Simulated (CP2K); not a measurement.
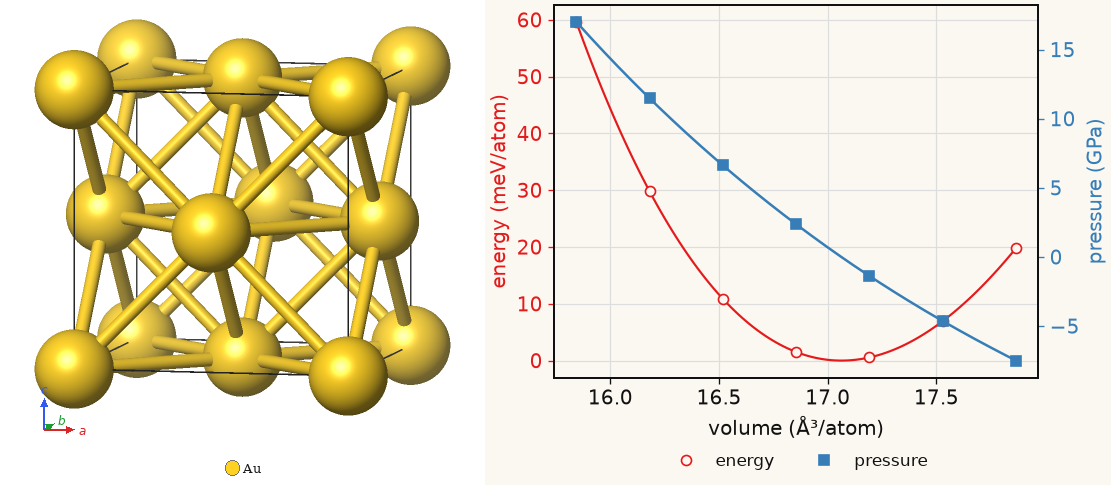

The plot gives the computed energy and pressure against volume for Au, space group Fm-3m (No. 225). The conventional cell is drawn beside the plot.

The given structure:
```
Au
1.0
     2.87792    0.00000    0.00000
     1.43896    2.49236    0.00000
     1.43896    0.83079    2.34982
Au
1
Direct
  0.00000 0.00000 0.00000
```

Calculation (CP2K 2026.2): DFT in Gaussian orbitals with a plane-wave density, no spin polarisation; energies at scaled volumes of the given cell, shape and fractions fixed, counted from the fit's minimum, third-order Birch-Murnaghan fit. Level: LDA.

```json
{"setting": "k mesh", "value": "11×11×11"}
{"setting": "occupations", "value": "Fermi–Dirac"}
{"setting": "smearing width", "value": "0.05 eV"}
{"setting": "potentials", "value": "GTH PADE with UZH TZVP basis"}
{"setting": "density cutoff", "value": "6803 eV"}
{"setting": "program settings", "value": "ngrids 5, basis sets Au TZVP-MOLOPT-PBE-GTH-q11, cutoff ry 500 Ry, rel cutoff ry 60 Ry"}
```

What equilibrium volume and bulk modulus follow from the curve?

Answer. A third-order Birch–Murnaghan fit gives V0 = 17.06 Å³/atom, B0 = 186 GPa and B′ = 5.7.

Read off the course of the pressure.

Answer. It falls from 17.00 GPa at volume 15.84 Å³/atom to −7.50 GPa at 17.87 Å³/atom, and changes sign near 17.07 Å³/atom.

Keep in mind: spin-orbit coupling left out, heavy elements.

Time and hardware: the LDA equation of state behind this took 8.9 min on one thread of Intel Xeon 6975P-C (Granite Rapids). The host was shared with other jobs, which can slow a run.
